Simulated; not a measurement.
# LiSe+ (triplet): one geometry, many settings at distance Se1–Li2 = 2.568 Å

What do other methods and options give for LiSe+ (triplet) at this geometry, and how long do they take?

The runs use an electronic-structure code, Gaussian basis; the settings change from run to run.

73 further runs of the same task are left out: 55 for a known fault of the program, 12 that didn't finish, 6 set aside as unsound or not needed.

**1. The geometry**

The geometry derives from a PBE0/def2-TZVP stationary point (not a proven minimum). One bond is set to the value named and the two fragments are kept rigid. No spin-orbit coupling is included. The filled d shell of Se may be among the frozen orbitals whatever the setting's name suggests; the logs give the count.

2 atoms, charge 1, spin multiplicity 3.

Atoms are counted from 1 here; the program's logs count them from 0.

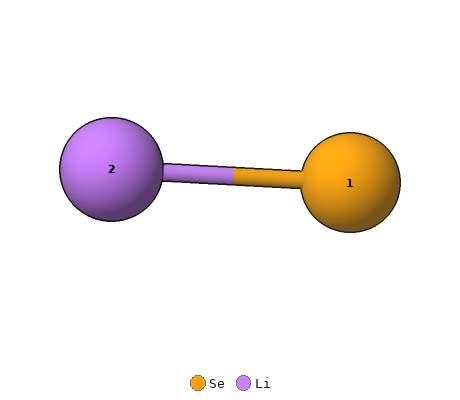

The structure; selenium orange, lithium purple; atoms are numbered from 1 in the order of the file.

**2. CCSD on UHF/def2-SVP**

Input file in.yaml:

```yaml
crystal:
  periodic: [false, false, false]
  atoms:
    - {symbol: Se, position_ang: [0.000000, 0.000000, 0.000000]}
    - {symbol: Li, position_ang: [0.000000, 0.000000, 2.568200]}
basis:
  gaussian: {orbitals: def2-SVP}
total_charge: 1
magnetization: {spin_polarized: true, initial_magnetization: 2}
correlation: {method: ccsd, electrons: outside_noble_gas, diis_vectors: 2}
```

The run is started by

```
dft run in.yaml --threads 1 --pin off --events-out ev --progress --plain --max-ram 2393MiB
```

Log, cut to the lines that bear on the results:

```text
Functional definition: HF
  name "HF"
  cite "Fock, Z. Phys. 61, 126 (1930) doi:10.1007/BF01340294"
  parent pbe
[...]
436 factors; integrals over basis functions are off by at most 4.4e-4 eV
[...]
mean field -65492.17930499 eV, -2406.7931972649 hartree, gradient 1.3e-6 eV, S^2 2.009126; 9 other end points of the search recorded, 0 dependent functions left out
determinant -65492.17930499 eV, -2406.7931972649 hartree, with singles and doubles -65494.65207807 eV, -2406.8840699995 hartree
determinant -65491.35139126 eV, -2406.7627719965 hartree, with singles and doubles -65493.85441846 eV, -2406.8547565495 hartree
15 core orbitals not correlated: weight in the atoms' cores, before any rotation towards them, 1.000 or more for the frozen orbitals, at most 0.000 for the correlated occupied ones
reference -65492.17930499 eV, -2406.7931972649 hartree; 4, 2 occupied and 22, 24 virtual orbitals, 436 factors
second order -2.03046179 eV of doubles, -0.00000000 eV of singles
cycle   1  -2.47055106 eV  change   -7.4e-2 eV  update   9.5e-3
[...]
cycle  10  -2.47421053 eV  change    2.1e-6 eV  update   6.5e-6
Total energy: -65494.65351553 eV, -2406.8841228250 hartree
```

Run time: 1.6 s. Hardware: 1 thread of Arm Neoverse V1, shared host.

From the report: ⟨S²⟩ of the determinant 2.009 (pure triplet: 2.00); correlation -2.4742 eV; T1 0.008; largest double amplitude 0.05.

**3. MP2 on ROHF/def2-TZVP**

Input file in.yaml:

```yaml
crystal:
  periodic: [false, false, false]
  atoms:
    - {symbol: Se, position_ang: [0.000000, 0.000000, 0.000000]}
    - {symbol: Li, position_ang: [0.000000, 0.000000, 2.568200]}
basis:
  gaussian: {orbitals: def2-TZVP}
total_charge: 1
magnetization: {spin_polarized: false, initial_magnetization: 2}
hamiltonian: {pseudopotentials: {relativity: scalar}}
correlation: {method: mp2, electrons: outside_noble_gas}
scf: {lower_state_search: light}
```

Same command.

Log, cut to the lines that bear on the results:

```text
Functional definition: HF
  name "HF"
  cite "Fock, Z. Phys. 61, 126 (1930) doi:10.1007/BF01340294"
  parent pbe
[...]
472 factors; integrals over basis functions are off by at most 9.6e-4 eV
[...]
mean field -66098.46298333 eV, -2429.0737114901 hartree, gradient 3.5e-6 eV, S^2 2.000000; 9 other end points of the search recorded, 0 dependent functions left out
[...]
15 core orbitals not correlated: weight in the atoms' cores, before any rotation towards them, 1.000 or more for the frozen orbitals, at most 0.000 for the correlated occupied ones
reference -66098.46298333 eV, -2429.0737114901 hartree; 4, 2 occupied and 43, 45 virtual orbitals, 472 factors
second order -2.77166609 eV of doubles, -0.08674854 eV of singles
Total energy: -66101.32139796 eV, -2429.1787562903 hartree
Relativity: scalar
```

Wall time 3 s (1 thread of Arm Neoverse V1, shared host).

**4. BCCD/cc-pVDZ**

Input file in.yaml:

```yaml
crystal:
  periodic: [false, false, false]
  atoms:
    - {symbol: Se, position_ang: [0.000000, 0.000000, 0.000000]}
    - {symbol: Li, position_ang: [0.000000, 0.000000, 2.568200]}
basis:
  gaussian: {orbitals: cc-pVDZ, point_charges: [{charge: 1.00, position_ang: [3.729, 0.217, 0.857]}]}
total_charge: 1
magnetization: {spin_polarized: true, initial_magnetization: 2}
hamiltonian: {xc: {name: PBE0}}
correlation: {method: bccd, electrons: outside_noble_gas}
accuracy: high
```

Launched as before.

Log, cut to the lines that bear on the results:

```text
Functional definition: PBE0
  name "PBE0"
  cite "Adamo & Barone, J. Chem. Phys. 110, 6158 (1999) doi:10.1063/1.478522"
  cite "Perdew, Burke & Ernzerhof, Phys. Rev. Lett. 77, 3865 (1996) doi:10.1103/PhysRevLett.77.3865"
  parent pbe
[...]
740 factors; integrals over basis functions are off by at most 4.7e-9 eV
[...]
mean field -65534.48043431 eV, -2408.3477350945 hartree, gradient 5.0e-8 eV, S^2 2.003663; 4 other end points of the search recorded, 0 dependent functions left out
15 core orbitals not correlated: weight in the atoms' cores, before any rotation towards them, 1.000 or more for the frozen orbitals, at most 0.000 for the correlated occupied ones
reference -65495.96759074 eV, -2406.9324141982 hartree; 4, 2 occupied and 22, 24 virtual orbitals, 740 factors
second order -2.03229033 eV of doubles, -0.04706138 eV of singles
cycle   1  -2.39822352 eV  change   -3.2e-1 eV  update   3.7e-2
[...]
cycle  29  -2.49071835 eV  change   4.8e-11 eV  update  5.5e-10
Total energy: -65498.45830909 eV, -2407.0239464094 hartree
```

It took 7 s on 1 thread of Arm Neoverse V1, shared host.

From the report: ⟨S²⟩ of the determinant 2.004 (pure triplet: 2.00); correlation -2.4907 eV; largest double amplitude 0.04.

**5. CASSCF(2,3)/6-31G**

Input file in.yaml:

```yaml
crystal:
  periodic: [false, false, false]
  atoms:
    - {symbol: Se, position_ang: [0.000000, 0.000000, 0.000000]}
    - {symbol: Li, position_ang: [0.000000, 0.000000, 2.568200]}
basis:
  gaussian: {orbitals: 6-31G}
total_charge: 1
magnetization: {spin_polarized: false, initial_magnetization: 2}
correlation: {active_space: {window: {electrons: 2, orbitals: 3}}}
output: {forces: true}
```

Launched as before.

Log, cut to the lines that bear on the results:

```text
Functional definition: HF
  name "HF"
  cite "Fock, Z. Phys. 61, 126 (1930) doi:10.1007/BF01340294"
  parent pbe
[...]
376 factors; integrals over basis functions are off by at most 3.7e-4 eV
[...]
mean field -65490.66808973 eV, -2406.7376611282 hartree, gradient 2.2e-6 eV, S^2 2.000000; 10 other end points of the search recorded, 0 dependent functions left out
reference -65490.66808973 eV, -2406.7376611282 hartree; 19, 17 occupied and 19, 21 virtual orbitals, 376 factors
state -65490.66808973 eV, -2406.7376611282 hartree
[...]
Total energy: -65490.66808973 eV, -2406.7376611282 hartree
Atom 0 at     0.000000     0.000000     0.000000 Å, force     0.000000     0.000000    -0.394894 eV/Å
Atom 1 at     0.000000     0.000000     2.568200 Å, force    -0.000000    -0.000000     0.394894 eV/Å
Dipole moment:     0.000000    -0.000000     1.999144 e Å
```

It took 1.9 s on 1 thread of Arm Neoverse V1, shared host.

From the report: 9 determinants; active occupations 1.00, 1.00, 0.00. With so small a space the active step adds no correlation: the energy is the mean field's.

**6. CCSDT(Q) on ROHF/def2-SVPD**

Input file in.yaml:

```yaml
crystal:
  periodic: [false, false, false]
  atoms:
    - {symbol: Se, position_ang: [0.000000, 0.000000, 0.000000]}
    - {symbol: Li, position_ang: [0.000000, 0.000000, 2.568200]}
basis:
  gaussian: {orbitals: def2-SVPD}
total_charge: 1
magnetization: {spin_polarized: false, initial_magnetization: 2}
correlation: {method: ccsdt_q, electrons: outside_noble_gas}
output: {forces: true}
```

Same command.

Log, cut to the lines that bear on the results:

```text
Functional definition: HF
  name "HF"
  cite "Fock, Z. Phys. 61, 126 (1930) doi:10.1007/BF01340294"
  parent pbe
[...]
876 factors; integrals over basis functions are off by at most 1.8e-7 eV
[...]
mean field -65492.12703857 eV, -2406.7912765094 hartree, gradient 1.9e-6 eV, S^2 2.000000; 9 other end points of the search recorded, 0 dependent functions left out
[...]
determinant -65492.12703857 eV, -2406.7912765094 hartree, with singles and doubles -65494.78804211 eV, -2406.8890665858 hartree
determinant -65491.31376041 eV, -2406.7613890884 hartree, with singles and doubles -65493.99763736 eV, -2406.8600197470 hartree
15 core orbitals not correlated: weight in the atoms' cores, before any rotation towards them, 1.000 or more for the frozen orbitals, at most 0.000 for the correlated occupied ones
reference -65492.12703857 eV, -2406.7912765094 hartree; 4, 2 occupied and 34, 36 virtual orbitals, 876 factors
second order -2.15562761 eV of doubles, -0.07462403 eV of singles
cycle   1  -2.57051916 eV  change   -3.4e-1 eV  update   4.2e-2
[...]
cycle  16  -2.72100100 eV  change    4.7e-8 eV  update   1.9e-7
perturbative correction -0.00282130 eV, -0.0001036807 hartree
[...]
Total energy: -65494.85086087 eV, -2406.8913751325 hartree
Atom 0 at     0.000000     0.000000     0.000000 Å, force    -0.000000     0.000000    -0.214909 eV/Å
Atom 1 at     0.000000     0.000000     2.568200 Å, force    -0.000000    -0.000000     0.214909 eV/Å
Dipole moment:     0.000000    -0.000000     1.853120 e Å
```

It took 54 s on 1 thread of Arm Neoverse V1, shared host; peak memory 0.79 GiB.

From the report: correlation -2.7238 eV; T1 0.016; largest double amplitude 0.04.

**7. The runs in one table**

```
                                                 level         correlated  functions  energy (eV)   time
                                  CCSD on UHF/def2-SVP  outside noble gas         41  -65494.6535  1.6 s
                MP2 on ROHF/def2-TZVP (relativity set)  outside noble gas         62  -66101.3214    3 s
BCCD/cc-pVDZ (beside a point charge, on PBE0 orbitals)  outside noble gas         41  -65498.4583    7 s
                                     CASSCF(2,3)/6-31G                            38  -65490.6681  1.9 s
                            CCSDT(Q) on ROHF/def2-SVPD  outside noble gas         53  -65494.8509   54 s
```

**8. Outcome**

| quantity | value |
| --- | --- |
| runs | 5 |
| quickest | CCSD on UHF/def2-SVP, 1.6 s |
| slowest | CCSDT(Q) on ROHF/def2-SVPD, 54 s |

What this shows: Total energies in different bases, with other cores or another treatment of relativity can't be set against each other. CCSDT(Q) on ROHF/def2-SVPD took 34 times as long as CCSD on UHF/def2-SVP; the jobs differ in more than the method.
